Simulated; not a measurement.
# The substitutional impurity Bi_Si in SiC (F-43m) at charge −1, part 2 of 2

One charge state (−1) of a substitutional impurity in SiC (F-43m), run in a cell of 54 host atoms with 1 Si taken out and 1 Bi put in.

Plane-wave PAW DFT, r2SCAN; relaxation and single points of a defect supercell at fixed charge in a uniform background.

So far: The starting structure; Relaxation, r2SCAN.

**3. Single point**

Level of this step: plane-wave PAW DFT, r2SCAN; single point of a charged defect supercell on the structure relaxed with r2SCAN; PAW set soft_1.

This run also reports how far each state near the gap is spread.

The input, qm1.point/input.yaml:

```yaml
crystal:
  checkpoint: "../qm1.relax.run"
  host: checkpoint
total_charge: -1
basis:
  ecutwfc: 500
  xc_grid: 2
hamiltonian:
  xc: r2scan
  pseudopotentials: { kind: paw, paw: { folder: soft_1 } }
kpoints:
  mp_grid: { grid: [2, 2, 2], shift: [0.5, 0.5, 0.5] }
scf:
  occupations: { method: fixed }
  max_iter: 100
output:
  forces: true
  eigenvalues: true
  charged_corrections:
    epsilon: 7.06
    static_epsilon: 10.43
    defect_position: [0.333333, 0.666667, 0.666667]
  eigenstates: { localisation: true }
  populations: true
  band_densities: [{ bands: [v1, v1] }, { bands: [c1, c1] }]
  write_density: true
  write_potential: true
  volumetric_format: npy
checkpoint:
  read: "../qm1.relax.run"
  write: "../qm1.point.run"
  compress: false
  write_wavefunctions: false
  write_every: 100000
```

Command:

```sh
dft run input.yaml --threads 4 --pin off --max-ram 7536MiB --backend cpu --events-out ev --progress --plain --runs-dir out
```

Numbers of over 12 decimals in the logs are rounded to 6 here.

The log of the run:

```text
[...]
Warning: at least one further symmetry operation maps every atom of the structure, as the run holds it, onto an atom to within 4.01e-5 (fractional), and is not used: no operation is sought that the atoms, as the run holds them, miss by more than 2.00e-5, [...]
crystal.checkpoint: the structure is that of <dir>, a `relax` run, at its step 6: its result, under r2scan at a charge of -1 e; 54 atoms read, 0 with a starting moment; crystal.structure_sha256 for this input is
[...]
Crystal: 54 atoms, lattice volume = 558.142 Å³
Basis set: ecut = 500 eV, 14163 PW (Γ), exchange–correlation on 144×144×144 points (8 copies of the dense FFT grid, shifted against one another)
Bands: 168, of which v1, the nominal top of the filled ones, is band 114 counted from 1 (113 counted from 0)
Symmetry: 1 space group operations
[...]
k-points: 4 of 8 (time reversal used)
[...]
SCF iter   1: F=—  HF=-35821.273047 eV  |F-HF|=—  |Δ(HF+E_count)|=         —  Δρ=2.10e-6  dr2=1.98e-8  dr2_τ=6.11e-10  ethr=2.75e-11  ⟨swp⟩=3.0  Hψ=1587  notcnv=0
[...]
SCF iter   2: F=-35821.273047 eV  HF=-35821.273047 eV  |F-HF|=2.78e-9  |Δ(HF+E_count)|=   5.16e-9  Δρ=1.31e-6  dr2=7.96e-9  dr2_τ=1.36e-10  ethr=8.70e-12  ⟨swp⟩=7.0  Hψ=3256  notcnv=0
SCF 1 converged in 2 iterations: F = -35821.273047 eV  dr2 = 7.96e-9
[...]
SCF converged after 2 iterations
Free energy (F): -35821.273047 eV
[...]
Internal energy: -35821.273047 eV  (E = F + TS)
E sigma→0 (E₀):  -35821.273047 eV
Fermi energy:    12.469856 eV
[...]
--- Forces (eV/Å), atoms counted from 1 ---
  atom   1  Si     0.00080200     0.00228536     0.00087499
  atom   2  C     -0.00156500    -0.00169045    -0.00200669
  [... 15 atoms left out ...]
  atom  18  C     -0.00058766     0.00147500     0.00120819
  [... 4 atoms left out ...]
  atom  23  Si     0.00185208    -0.00153040     0.00176131
  [... 6 atoms left out ...]
  atom  30  C      0.00018829     0.00230875     0.00006104
  atom  31  Si     0.00211696     0.00222514    -0.00047035
  [... 2 atoms left out ...]
  atom  34  C      0.00050589     0.00049742     0.00264075
  atom  35  Bi    -0.00222230    -0.00137598     0.00164080
  atom  36  C     -0.00011559    -0.00119262     0.00014148
  [... 10 atoms left out ...]
  atom  47  Si    -0.00118548    -0.00033393     0.00003623
  [... 3 atoms left out ...]
  atom  51  Si     0.00119502    -0.00107069     0.00111185
  [... 1 atom left out ...]
  atom  53  Si    -0.00450159     0.00156175     0.00107490
  [... 1 atom left out ...]
  max |Σ_I F_I| component: 3.81e-3 eV/Å
--- Charged-cell corrections in eV (Makov–Payne, q = -1.000 e, ε = 7.060 of the electrons, 10.430 with the ions) ---
[...]
E_corr1          = +0.357746  (monopole, q²α_M/2εL)
  F Makov-Payne    = n/a  (the rows are of the electrons' constant alone; dft place-levels tells what screens the charge)
[...]
--- Band table (eV) ---
[...]
[... further k-points left out ...]
--- Löwdin populations: 54 sites ---
  site symbol       q [e]
     0     Si      2.9744
     1      C      4.9858
  [... 15 atoms left out ...]
    17      C      4.9695
  [... 4 atoms left out ...]
    22     Si      2.9714
  [... 6 atoms left out ...]
    29      C      4.9694
    30     Si      2.9714
  [... 2 atoms left out ...]
    33      C      4.9694
    34     Bi     13.6389
    35      C      4.9715
  [... 10 atoms left out ...]
    46     Si      2.9701
  [... 3 atoms left out ...]
    50     Si      2.9701
  [... 1 atom left out ...]
    52     Si      2.9714
  [... 1 atom left out ...]
  spilling = 0.010843 (of n_electrons = 228.000000)
--- Band densities, each state counted as filled ---
  window                                       electrons  max residual (eV)  cut levels
  bands: [v1, v1]                               2.000000             2.1e-9           0
  bands: [c1, c1]                               2.000000             2.0e-5           1
```

Run time: 42 s. Hardware: 4 threads of Arm Neoverse N1, shared host; peak memory 2.5 GiB.

From eigenstates.tsv, first k-point; energies on the run's zero. The participation number counts the atoms that a state is spread over, of 54; bands count from 0.

```
spin  band  energy (eV)  occupation  participation  largest share on  share
both   108        9.059        2.00           41.9               C36   0.04
both   109        9.227        2.00           32.6               C18   0.07
both   110        9.227        2.00           32.6               C34   0.07
both   111        9.721        2.00           38.8               C42   0.05
both   112        9.721        2.00           38.8               C20   0.05
both   113       12.470        2.00           46.2              Bi35   0.05
both   114       12.669        0.00           50.2               Si9   0.03
both   115       12.670        0.00           50.2               Si9   0.03
both   116       12.944        0.00           22.5              Bi35   0.12
both   117       13.414        0.00           50.5              Si31   0.03
both   118       13.414        0.00           50.5              Si23   0.03
```

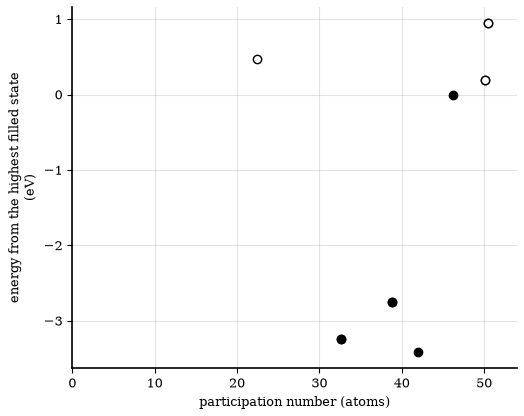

States next to the filling edge at the first k-point: energy against spread. Filled marks are occupied, open marks empty.

Under r2SCAN at the first k-point of a 2×2×2 shifted mesh, the highest filled state is spread over 46 of 54 atoms, and the lowest empty one, 0.20 eV above it, is spread over 50 of 54 atoms.

Valence electrons by atom (Löwdin), nearest atoms first, with the excess over far atoms of the same element, which can also hold differences between inequivalent host sites (the log counts sites from 0):

```
atom  distance from the centre (Å)  electrons  excess
Bi35                          0.03     13.639       -
 C36                          2.10      4.971  -0.020
 C34                          2.13      4.969  -0.022
 C30                          2.14      4.969  -0.022
 C18                          2.14      4.969  -0.022
Si53                          3.12      2.971   0.000
Si23                          3.13      2.971   0.000
Si31                          3.13      2.971   0.000
```

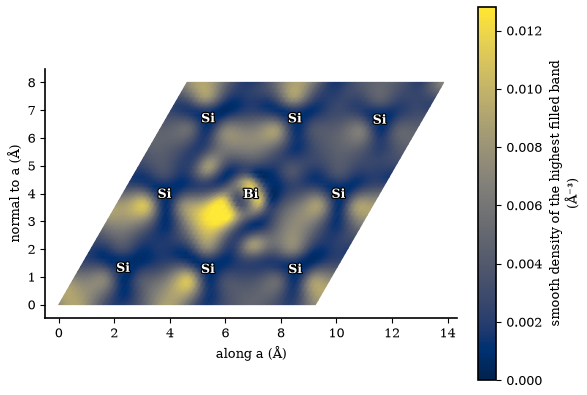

Smooth density of the highest filled band in the ac plane at fractional y = 0.667, through the centre, with atoms of Si and Bi within 0.45 Å of it.

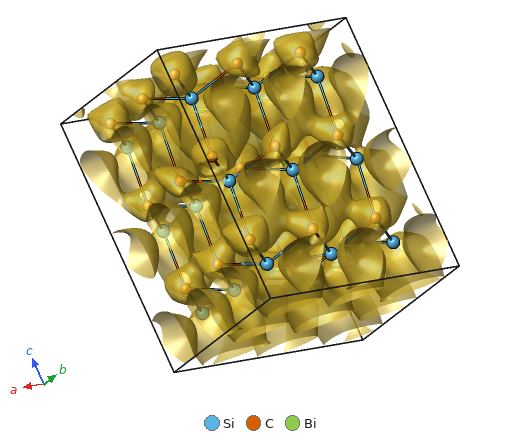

Surface of smooth density of the highest filled band = 0.0035 Å⁻³, which holds about 70 % of the integral of its size.

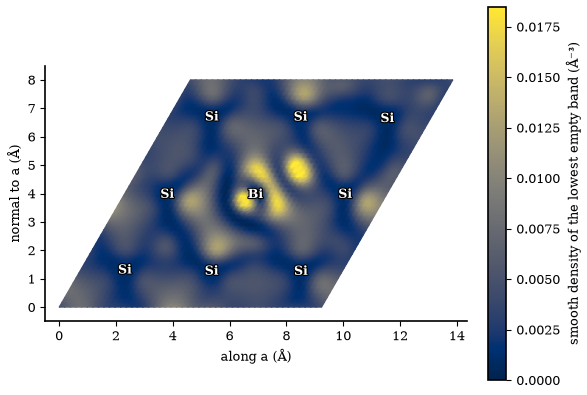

Smooth density of the lowest empty band in the ac plane at fractional y = 0.667, through the centre, with atoms of Si and Bi within 0.45 Å of it.

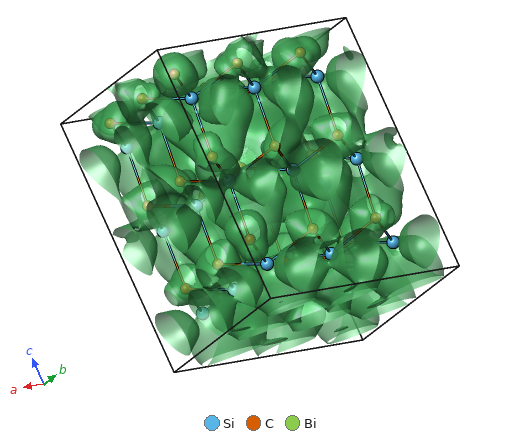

Surface of smooth density of the lowest empty band = 0.0034 Å⁻³, which holds about 70 % of the integral of its size.

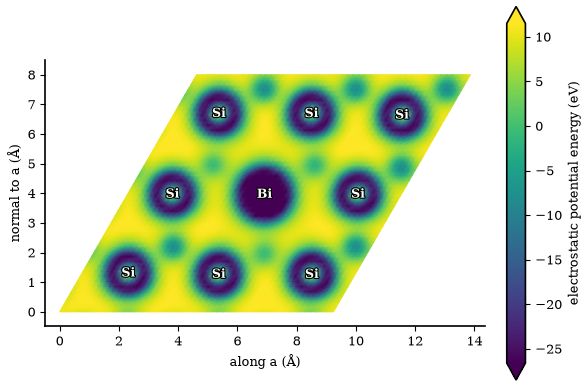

Electrostatic potential energy in the ac plane at fractional y = 0.667, through the centre, with atoms of Si and Bi within 0.45 Å of it. With pseudopotentials it is smooth inside the atoms' cores, unlike the true potential.

From the caveats of place-levels on the r2SCAN run of this state at a 2×2×2 shifted mesh, each cut to its opening words:

- charge −1: it parts from the run at its places by a charge that spreads by about 3.2 Å along one vector (1.3 Å or more is wide), by its potential at epsilon 7.06, taken [...]
- charge −1: a band-filling correction moves a carrier to the host's band edge, which changes its energy by -0.937 eV
- charge −1: its alignment with the host at atomic sites is doubtful: the mean over the far sites moves by +0.0610 eV from their farther parts to their nearer, more than [...]

**4. Results**

```
charge                                                                 : −1
total moment                                                           : none, the run has no spin polarisation
energy gained in the first finished relaxation of this state as set up : 5.27 eV, from the randomly displaced start
largest displacement from the ideal sites                              : 0.25 Å
neighbours of Bi35                                                     : C 2.13, C 2.13, C 2.13, C 2.13, Si 3.11, Si 3.11, Si 3.11, Si 3.14, Si 3.14, Si 3.14, Si 3.14, Si 3.14, Si 3.14, Si 3.15 Å
move of Bi35 off its site                                              : 0.03 Å
highest filled state at the first k-point                              : spread over 46 of 54 atoms
lowest empty state at the first k-point                                : 0.20 eV above it, spread over 50 of 54 atoms
```

In words: At charge −1 the cell relaxes by 5.27 eV from its start (a figure that depends in part on that start) in its first finished relaxation; after the last one (r2SCAN) atoms stand up to 0.25 Å from the ideal sites; at the first k-point the highest filled state is spread over 46 of 54 atoms and the lowest empty one lies 0.20 eV above it. place-levels (r2SCAN) holds charge −1 at 0 μB (lowest) and 2 μB (0.79 eV over the lowest), and puts (0/−1) at 1.75 eV (with band filling) (no change of the lowest state) above the valence top, with a gap of 1.71 eV. The energy fell by 5.265 eV from the randomly displaced start; against the sites as typed, C18 ends farthest off, by 0.25 Å, once the mean shift is taken out. Against a neutral run at the same places, place-levels reads the difference in charge as wide (3.21 Å where it is widest against the cell, wide from 1.31 Å); the carrier so read can be that of either run. Under r2SCAN at a 2×2×2 shifted mesh, the place-levels run that reads this state adds a band-filling term of -0.94 eV, which it does where it finds carriers beyond a band edge of the host. What this leaves open: r2SCAN makes the gap too small and tends to spread out bound carriers; spin–orbit coupling, which can matter with heavy atoms, is left out.

[Logs are printed without paths, hosts, clocks, repeated set-up lines and the standing remarks that a program may print on its own settings, such as how far it seeks lower states.]

[Hosts, paths, dates, database ids (printed as entryN), source tags and the programs' standing remarks are cut or masked in the printed files.]

[A defect's name tells the site on which it was built; relaxed atoms can leave that site.]

[For some hosts the program warned that the k-mesh of the response run may be too coarse for force constants and the static dielectric constant; such warnings are not shown here.]
